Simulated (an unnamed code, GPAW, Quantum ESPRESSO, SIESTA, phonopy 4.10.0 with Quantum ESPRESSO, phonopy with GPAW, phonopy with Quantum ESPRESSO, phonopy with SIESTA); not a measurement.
## KI (Fm-3m): frozen phonons in the unit cell

Is this structure of KI (Fm-3m) stable at the zone centre, and do the programs agree?

Method: DFT LDA, plane waves, GBRV ultrasoft pseudopotentials (first level), in Quantum ESPRESSO 7.5.

## (1) Starting point

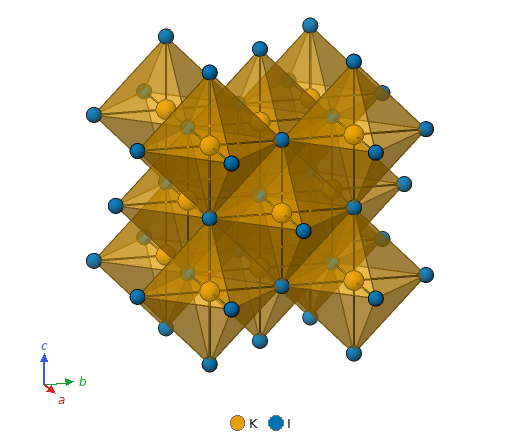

Start, viewed slightly off an axis; potassium orange, iodine blue. This picture shows the conventional cell, with its axes. Some periodic images of atoms are drawn too.

## (2) A first look

A cheap run with smearing and empty bands tells whether the crystal has a gap, which sets the smearing width and the k meshes later on.

This step: DFT LDA, scalar-relativistic, plane waves, PAW; PAW set soft_1 (unnamed code).

input.yaml

```yaml
crystal:
  lattice:
    - [0.0, 3.532775, 3.532775]
    - [3.532775, 0.0, 3.532775]
    - [3.532775, 3.532775, 0.0]
  atoms:
    - { symbol: K, position: [0.0, 0.0, 0.0] }
    - { symbol: I, position: [0.5, 0.5, 0.5] }
kpoints:
  mp_grid: { grid: [4, 4, 4] }
hamiltonian:
  xc: lda
  pseudopotentials: { kind: paw, paw: { folder: soft_1 }, xc_functional: pbe }
scf:
  occupations: { method: gaussian, width: 0.1 }
output:
  forces: true
  stress: true
  eigenvalues: true
```

Command:

```sh
$ dft run input.yaml --threads 4 --pin off --max-ram 9216MiB --backend cpu --events-out ev --progress --plain --runs-dir out
```

Numbers of over 12 decimals in the logs are rounded to 6 here.

The program printed:

```text
Engine: dft, aarch64-unknown-linux-gnu
Pseudopotentials: kind: paw
Pseudopotential: K, paw, valence charge 9, recommended cutoff 420 eV (normal), soft_1/K.paw
Pseudopotential: I, paw, valence charge 17, recommended cutoff 420 eV (normal), soft_1/I.paw
Functional definition: SPW92
  exchange = slater_x
  correlation = pw_c
Crystal: 2 atoms, lattice volume = 88.182 Å³
Basis set: ecut = 420 eV, 1759 PW (Γ)
Bands: 17, of which v1, the nominal top of the filled ones, is band 13 counted from 1 (12 counted from 0)
Symmetry: 48 space group operations
Space group: Fm-3m (ITA 225), of the structure as read, at distance tolerance 4.5e-5 Å
k-points: 8 of 64
Non-local potential: K, projectors of the file, l = 0: 3, l = 1: 2, l = 2: 2
Non-local potential: I, projectors of the file, l = 0: 2, l = 1: 2, l = 2: 2, l = 3: 1
PAW form: soft (Blöchl's): semilocal exchange-correlation on the pseudo side does not see the compensation charge
[...]
E_ewald      = -2068.432357
  E_core_change = 1.038691  (= ΣΔE_core)
  E_smearing   = -0.000000  (= −TS)
  E_closure    = 0.000000  (closes the sum)
  Σ components = -8855.136521   (vs F -8855.136521, Δ=0.00e0)
--- Forces (eV/Å), atoms counted from 1 ---
  atom   1  K     -0.00000000     0.00000000    -0.00000000
  atom   2  I      0.00000000    -0.00000000     0.00000000
  max |Σ_I F_I| component: 3.75e-29 eV/Å
--- Stress (GPa, compression-positive) ---
       -1.304147      -0.000000      -0.000000
       -0.000000      -1.304147      -0.000000
       -0.000000      -0.000000      -1.304147
  P = ⅓ Tr σ = -1.3041 GPa (-13.041 kbar)
--- Band table (eV; the first three rows and the last of 8) ---
  k-point 0: bands = [... 9 lower, -8.5772, 2.0375, 2.0375, 2.0375, 5.6429, 8.3404, 8.3404, 8.3404]
  k-point 1: bands = [... 9 lower, -8.4200, 1.2314, 1.8529, 1.8529, 6.7833, 8.3815, 8.9540, 8.9540]
  k-point 2: bands = [... 9 lower, -8.2755, 0.6542, 1.6862, 1.6862, 7.2880, 9.4807, 10.0202, 10.0202]
  k-point 7: bands = [... 9 lower, -8.3664, 1.2800, 1.2800, 1.4090, 8.2795, 8.2795, 8.4349, 9.9500]
[key lines of the parts left out:]
SCF converged after 7 iterations
Free energy (F): -8855.136521 eV
Fermi energy:    3.841739 eV
```

The job ended after 0.35 s (4 threads of Arm Neoverse V2, shared host; peak memory 0.3 GiB; 0.95 s of CPU time).

Worked out from the results:

```yaml
pressure: -1.304 GPa
gap_on_the_k_mesh: 3.605 eV
volume_per_atom: 44.09 Å³
```

A gap of 3.6 eV opens on this mesh, so the crystal is taken as an insulator; the start stands at -1.3 GPa.

## (3) The level's own cell, Quantum ESPRESSO LDA

A level has its own equilibrium cell, which is sought here; levels that aren't relaxed below take the first one's cell. Plane waves with GBRV ultrasoft potentials: the basis doesn't move with the atoms and converges with the cutoff.

This step: DFT LDA, plane waves, GBRV ultrasoft pseudopotentials (Quantum ESPRESSO 7.5).

relax.py

```python
import os
import numpy as np
from ase.io import read, write
from ase.calculators.espresso import Espresso, EspressoProfile
from ase.constraints import FixSymmetry
from ase.optimize import BFGS
from ase.filters import FrechetCellFilter

def calculator(label):
    return Espresso(profile=EspressoProfile(command='mpirun -n 4 pw.x -nk 4', pseudo_dir=os.path.abspath('pseudo')), directory=label,
                    pseudopotentials={'K': 'K.upf', 'I': 'I.upf'}, kpts=(6, 6, 6),
                    input_data=dict(ecutwfc=54.0, ecutrho=324.0, occupations='smearing', smearing='gaussian', degauss=0.002, conv_thr=1e-10,
                                    mixing_beta=0.7, electron_maxstep=200, tprnfor=True, tstress=True))

atoms = read('POSCAR')
atoms.set_constraint(FixSymmetry(atoms, symprec=1e-3))
atoms.calc = calculator('relax')
opt = BFGS(FrechetCellFilter(atoms), trajectory='relax.traj')
if not opt.run(fmax=0.002, steps=80):
    raise RuntimeError('relaxation not converged')
print('cell', atoms.cell.cellpar().round(4), 'volume per atom', round(atoms.get_volume() / len(atoms), 4))
```

POSCAR

```
K  I 
 1.0000000000000000
     0.0000000000000000    3.5327750000000000    3.5327750000000000
     3.5327750000000000    0.0000000000000000    3.5327750000000000
     3.5327750000000000    3.5327750000000000    0.0000000000000000
 K   I  
   1   1
Direct
  0.0000000000000000  0.0000000000000000 -0.0000000000000000
  0.5000000000000000  0.5000000000000000  0.5000000000000000
```

Command:

```sh
$ python relax.py
```

The program printed:

```text
[clock times left out]
Step          Energy          fmax
BFGS:    0    -1658.176964        0.368996
BFGS:    1    -1658.182496        0.346450
BFGS:    2    -1658.216371        0.084190
BFGS:    3    -1658.218245        0.012894
BFGS:    4    -1658.218269        0.000508
cell [ 4.8181  4.8181  4.8181 60.     60.     60.    ] volume per atom 39.5451
```

Relaxation path:

```
step  energy less that of the first step (eV)  volume (Å³)
   1                                   0.0000        88.18
   2                                  -0.0055        87.49
   3                                  -0.0394        77.48
   4                                  -0.0413        79.34
   5                                  -0.0413        79.09
```

```
conventional cell, symmetrised  before  after   change
                         a (Å)   7.066  6.814   -3.6 %
                         b (Å)   7.066  6.814   -3.6 %
                         c (Å)   7.066  6.814   -3.6 %
              volume (Å³/atom)   44.09  39.55  -10.3 %
```

Final coordinates:

```xyz
2
Lattice="0.0000 3.4069 3.4069 3.4069 0.0000 3.4069 3.4069 3.4069 0.0000" Properties=species:S:1:pos:R:3 pbc="T T T"
K     0.0000    0.0000    0.0000
I     3.4069    3.4069    3.4069
```

Numbers from this step:

| Item | Value |
| --- | --- |
| volume per atom | 39.55 Å³ |

The cutoff is raised for this step, since the stress converges more slowly than the forces and a low one would shrink the cell.

## (4) Displaced cells, Quantum ESPRESSO LDA (own cell)

At the zone centre all cells move alike, so single atoms of the unit cell are moved, by 0.02 Å along the few directions that symmetry leaves unlike.

forces.py

```python
import os
import numpy as np
from ase.io import read, write
from ase.calculators.espresso import Espresso, EspressoProfile
from glob import glob

def calculator(label):
    return Espresso(profile=EspressoProfile(command='mpirun -n 4 pw.x -nk 4', pseudo_dir=os.path.abspath('pseudo')), directory=label,
                    pseudopotentials={'K': 'K.upf', 'I': 'I.upf'}, kpts=(6, 6, 6),
                    input_data=dict(ecutwfc=40.0, ecutrho=240.0, occupations='smearing', smearing='gaussian', degauss=0.002, conv_thr=1e-10,
                                    mixing_beta=0.7, electron_maxstep=200, tprnfor=True, tstress=False))

forces = []
for name in sorted(glob('POSCAR-*')):
    atoms = read(name, format='vasp')
    atoms.calc = calculator(name.replace('POSCAR', 'disp'))
    forces.append(atoms.get_forces())
    print(name, 'energy', round(atoms.get_potential_energy(), 6), 'eV  largest force', round(float(abs(forces[-1]).max()), 5), 'eV/A', flush=True)
np.save('forces.npy', np.array(forces))
```

POSCAR

```
K  I 
 1.0000000000000000
     0.0000000000000000    3.4069367000000002    3.4069367000000002
     3.4069367000000002    0.0000000000000000    3.4069367000000002
     3.4069367000000002    3.4069367000000002    0.0000000000000000
 K   I  
   1   1
Direct
  0.0000000000000000  0.0000000000000000 -0.0000000000000000
  0.5000000000000000  0.5000000000000000  0.5000000000000000
```

displace.py

```python
import phonopy
from phonopy.interface.calculator import read_crystal_structure, write_supercells_with_displacements

cell, info = read_crystal_structure('POSCAR', interface_mode='vasp')
ph = phonopy.Phonopy(cell, supercell_matrix=[1, 1, 1], primitive_matrix='P')
ph.generate_displacements(distance=0.02)
write_supercells_with_displacements('vasp', ph.supercell, ph.supercells_with_displacements)
ph.save('phonopy_disp.yaml')
print(len(ph.supercells_with_displacements), 'displaced supercells of', len(ph.supercell), 'atoms')
```

Command:

```sh
$ python displace.py
$ python forces.py
```

The program printed:

```text
POSCAR-001 energy -1658.186206 eV  largest force 0.02071 eV/A
POSCAR-002 energy -1658.186108 eV  largest force 0.02095 eV/A
```

The largest force component is 0.021 eV/Å. The forces are taken at 40 Ry, well under the cutoff of the relaxation, so they carry a larger basis error.

## (5) Force constants by phonopy, Quantum ESPRESSO LDA (own cell)

Forces over shifts give the constants, symmetry fills in the rest, and the drift of the forces is removed so that the acoustic modes vanish at Γ.

phonons.py

```python
import numpy as np
import phonopy

ph = phonopy.load('phonopy_disp.yaml', produce_fc=False, is_nac=False)
f = np.load('forces.npy')
ph.forces = f - f.mean(axis=1, keepdims=True)
ph.produce_force_constants()
ph.symmetrize_force_constants()
ph.run_qpoints([[0, 0, 0]])
print('THz', np.round(ph.qpoints.frequencies[0], 3))
ph.set_irreps([0, 0, 0], degeneracy_tolerance=0.05)
ph.show_irreps()
```

Command:

```sh
$ python phonons.py
```

The program printed:

```text
THz [-0.     0.     0.     3.471  3.471  3.471]

-------------------------------
  Irreducible representations
-------------------------------
q-point: [0. 0. 0.]
Point group: m-3m
Point group at q-point: m-3m

Original rotation matrices:

     1         2         3         4         5         6
 --------  --------  --------  --------  --------  --------
  1  0  0  -1  0  0   1  1  1  -1 -1 -1   0  1  0   0 -1  0
  0  1  0   0 -1  0   0  0 -1   0  0  1   1  0  0  -1  0  0
  0  0  1   0  0 -1  -1  0  0   1  0  0  -1 -1 -1   1  1  1

     7         8         9        10        11        12
 --------  --------  --------  --------  --------  --------
  0  0 -1   0  0  1  -1 -1 -1   1  1  1   0 -1  0   0  1  0
  1  1  1  -1 -1 -1   0  0  1   0  0 -1  -1  0  0   1  0  0
  0 -1  0   0  1  0   0  1  0   0 -1  0   0  0 -1   0  0  1

    13        14        15        16        17        18
 --------  --------  --------  --------  --------  --------
  0  0  1   0  0 -1  -1  0  0   1  0  0   0  0  1   0  0 -1
 -1 -1 -1   1  1  1   0 -1  0   0  1  0   1  0  0  -1  0  0
  1  0  0  -1  0  0   1  1  1  -1 -1 -1   0  1  0   0 -1  0

    19        20        21        22        23        24
 --------  --------  --------  --------  --------  --------
 -1  0  0   1  0  0  -1 -1 -1   1  1  1   0 -1  0   0  1  0
  1  1  1  -1 -1 -1   0  1  0   0 -1  0   0  0 -1   0  0  1
  0  0 -1   0  0  1   1  0  0  -1  0  0   1  1  1  -1 -1 -1

    25        26        27        28        29        30
 --------  --------  --------  --------  --------  --------
  0  1  0   0 -1  0   0  0 -1   0  0  1   1  0  0  -1  0  0
 -1 -1 -1   1  1  1   0 -1  0   0  1  0   0  0  1   0  0 -1
  0  0  1   0  0 -1  -1  0  0   1  0  0  -1 -1 -1   1  1  1

    31        32        33        34        35        36
 --------  --------  --------  --------  --------  --------
  1  1  1  -1 -1 -1   0  1  0   0 -1  0   0  0 -1   0  0  1
[...]
37        38        39        40        41        42
 --------  --------  --------  --------  --------  --------
[...]
43        44        45        46        47        48
 --------  --------  --------  --------  --------  --------
[...]
Transformation matrix:

 0.000  0.500  0.500
 0.500  0.000  0.500
 0.500  0.500  0.000

Rotation matrices after transformation matrix:

     E         i        C4        S4       C4^2       sgh
 --------  --------  --------  --------  --------  --------
[...]
C4        S4       C4^2       sgh       C2        sgd
 --------  --------  --------  --------  --------  --------
[...]
C4^2       sgh       C2        sgd       C3        S6
 --------  --------  --------  --------  --------  --------
[...]
C2        sgd       C3        S6        C4        S4
 --------  --------  --------  --------  --------  --------
[...]
C3        S6        C2        sgd       C3        S6
 --------  --------  --------  --------  --------  --------
[...]
C4        S4        C3        S6        C4        S4
 --------  --------  --------  --------  --------  --------
[...]
0  1  0   0 -1  0   0  0  1   0  0 -1   0  0  1   0  0 -1
  1  0  0  -1  0  0   1  0  0  -1  0  0   0 -1  0   0  1  0

    C3        S6        C2        sgd       C3        S6
 --------  --------  --------  --------  --------  --------
  0 -1  0   0  1  0  -1  0  0   1  0  0   0 -1  0   0  1  0
  0  0  1   0  0 -1   0  0  1   0  0 -1   0  0 -1   0  0  1
 -1  0  0   1  0  0   0  1  0   0 -1  0   1  0  0  -1  0  0

    C2        sgd       C3        S6        C4        S4
 --------  --------  --------  --------  --------  --------
 -1  0  0   1  0  0   0  1  0   0 -1  0   1  0  0  -1  0  0
  0  0 -1   0  0  1   0  0 -1   0  0  1   0  0 -1   0  0  1
  0 -1  0   0  1  0  -1  0  0   1  0  0   0  1  0   0 -1  0

Character table:

  1 (   0.000): T1u
    ( 3,   0.0) ( 3, 180.0) ( 1,   0.0) ( 1, 180.0) ( 1, 180.0) ( 1,   0.0)
    ( 1,   0.0) ( 1, 180.0) ( 1, 180.0) ( 1,   0.0) ( 1, 180.0) ( 1,   0.0)
    ( 1, 180.0) ( 1,   0.0) ( 1, 180.0) ( 1,   0.0) ( 0,   0.0) ( 0,   0.0)
    ( 1, 180.0) ( 1,   0.0) ( 0,   0.0) ( 0,   0.0) ( 1,   0.0) ( 1, 180.0)
    ( 0,   0.0) ( 0,   0.0) ( 1, 180.0) ( 1,   0.0) ( 0,   0.0) ( 0,   0.0)
    ( 1,   0.0) ( 1, 180.0) ( 0,   0.0) ( 0,   0.0) ( 1,   0.0) ( 1, 180.0)
    ( 0,   0.0) ( 0,   0.0) ( 1, 180.0) ( 1,   0.0) ( 0,   0.0) ( 0,   0.0)
    ( 1, 180.0) ( 1,   0.0) ( 0,   0.0) ( 0,   0.0) ( 1,   0.0) ( 1, 180.0)

  4 (   3.471): T1u
    ( 3,   0.0) ( 3, 180.0) ( 1,   0.0) ( 1, 180.0) ( 1, 180.0) ( 1,   0.0)
    ( 1,   0.0) ( 1, 180.0) ( 1, 180.0) ( 1,   0.0) ( 1, 180.0) ( 1,   0.0)
    ( 1, 180.0) ( 1,   0.0) ( 1, 180.0) ( 1,   0.0) ( 0,   0.0) ( 0,   0.0)
    ( 1, 180.0) ( 1,   0.0) ( 0,   0.0) ( 0,   0.0) ( 1,   0.0) ( 1, 180.0)
    ( 0,   0.0) ( 0,   0.0) ( 1, 180.0) ( 1,   0.0) ( 0,   0.0) ( 0,   0.0)
    ( 1,   0.0) ( 1, 180.0) ( 0,   0.0) ( 0,   0.0) ( 1,   0.0) ( 1, 180.0)
    ( 0,   0.0) ( 0,   0.0) ( 1, 180.0) ( 1,   0.0) ( 0,   0.0) ( 0,   0.0)
    ( 1, 180.0) ( 1,   0.0) ( 0,   0.0) ( 0,   0.0) ( 1,   0.0) ( 1, 180.0)
```

Worked out from the results:

| Quantity | Value |
| --- | --- |
| highest optical zone-centre mode (no LO-TO term) | 115.8 cm⁻¹ |
| lowest optical zone-centre mode | 115.8 cm⁻¹ |

No LO-TO term; unit eigenvectors of the mass-weighted matrix. Modes at Γ, with each element's share of the kinetic energy:

```
mode  frequency (cm⁻¹)  symmetry  K %  I %
   1               0.0       T1u   24   76
   2               0.0       T1u   24   76
   3               0.0       T1u   24   76
   4             115.8       T1u   76   24
   5             115.8       T1u   76   24
   6             115.8       T1u   76   24
```

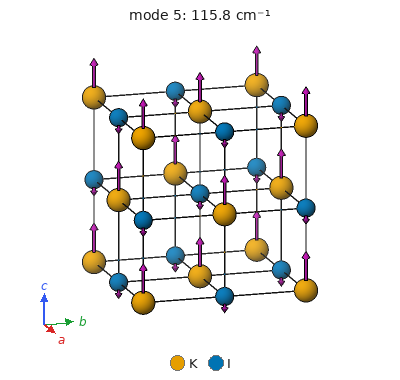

Displacement patterns of mode 5 at Γ; arrows are exaggerated. Some periodic images of atoms are drawn too.

The lowest optical mode at Γ lies at 116 cm⁻¹.

## (6) The level's own cell, GPAW LDA

A level has its own equilibrium cell, which is sought here; levels that aren't relaxed below take the first one's cell. Plane waves don't move with the atoms and converge with the cutoff; the PAW setups add fixed atomic parts.

This step: DFT LDA, scalar-relativistic, plane waves, GPAW PAW setups (GPAW 26.7.0).

relax.py

```python
import os
import numpy as np
from ase.io import read, write
from gpaw import GPAW, PW, FermiDirac
from ase.constraints import FixSymmetry
from ase.optimize import BFGS
from ase.filters import FrechetCellFilter

def calculator(label):
    return GPAW(mode=PW(650), xc='LDA', kpts={'size': (6, 6, 6), 'gamma': True}, occupations=FermiDirac(0.01),
                convergence={'forces': 1e-4, 'density': 1e-7}, maxiter=200, txt=label + '.txt')

atoms = read('POSCAR')
atoms.set_constraint(FixSymmetry(atoms, symprec=1e-3))
atoms.calc = calculator('relax')
opt = BFGS(FrechetCellFilter(atoms), trajectory='relax.traj')
if not opt.run(fmax=0.002, steps=80):
    raise RuntimeError('relaxation not converged')
print('cell', atoms.cell.cellpar().round(4), 'volume per atom', round(atoms.get_volume() / len(atoms), 4))
```

POSCAR is that of step 4.

Command:

```sh
$ mpirun -n 4 gpaw python relax.py
```

The program printed:

```text
[clock times left out]
Step          Energy          fmax
BFGS:    0       -6.374544        0.005142
BFGS:    1       -6.374545        0.004703
BFGS:    2       -6.374555        0.000022
cell [ 4.8202  4.8202  4.8202 60.     60.     60.    ] volume per atom 39.596
cell [ 4.8202  4.8202  4.8202 60.     60.     60.    ] volume per atom 39.596
cell [ 4.8202  4.8202  4.8202 60.     60.     60.    ] volume per atom 39.596
cell [ 4.8202  4.8202  4.8202 60.     60.     60.    ] volume per atom 39.596
```

Little changed from the start: no atom moved by 0.005 Å and no cell edge by 0.1 %.

Numbers from this step:

```yaml
volume_per_atom: 39.60 Å³
```

Its volume is 0.1 % above that of the first level. The cutoff is raised for this step, since the stress converges more slowly than the forces and a low one would shrink the cell.

## (7) Forces on displaced atoms, GPAW LDA (own cell)

forces.py

```python
import os
import numpy as np
from ase.io import read, write
from gpaw import GPAW, PW, FermiDirac
from glob import glob
from ase.parallel import parprint, world

def calculator(label):
    return GPAW(mode=PW(600), xc='LDA', kpts={'size': (6, 6, 6), 'gamma': True}, occupations=FermiDirac(0.01),
                convergence={'forces': 1e-4, 'density': 1e-7}, maxiter=200, txt=label + '.txt')

forces = []
for name in sorted(glob('POSCAR-*')):
    atoms = read(name, format='vasp')
    atoms.calc = calculator(name.replace('POSCAR', 'disp'))
    forces.append(atoms.get_forces())
    parprint(name, 'energy', round(atoms.get_potential_energy(), 6), 'eV  largest force', round(float(abs(forces[-1]).max()), 5), 'eV/A', flush=True)
if world.rank == 0:
    np.save('forces.npy', np.array(forces))
```

POSCAR

```
K  I 
 1.0000000000000000
     0.0000000000000000    3.4084003000000012    3.4084003000000007
     3.4084003000000007    0.0000000000000000    3.4084003000000007
     3.4084003000000007    3.4084003000000012    0.0000000000000000
 K   I  
   1   1
Direct
  0.0000000000000000  0.0000000000000000 -0.0000000000000000
  0.4999999999999999  0.4999999999999998  0.5000000000000001
```

displace.py is that of step 4.

Command:

```sh
$ python displace.py
$ mpirun -n 4 gpaw python forces.py
```

The program printed:

```text
POSCAR-001 energy -6.373886 eV  largest force 0.02053 eV/A
POSCAR-002 energy -6.373886 eV  largest force 0.02053 eV/A
```

Worked out from the results:

| Item | Value |
| --- | --- |
| net force left over, by displaced cell | 0, 0 eV/Å |

The largest force component is 0.021 eV/Å.

(Continued in part 2 of 2.)

[Host names and launcher messages were left out of these logs when they were recorded.]

[Logs are printed without paths, hosts, clocks, repeated set-up lines and the standing remarks that a program may print on its own settings, such as how far it seeks lower states.]

[Hosts, paths, dates, database ids (printed as entryN), source tags and the programs' standing remarks are cut or masked in the printed files.]
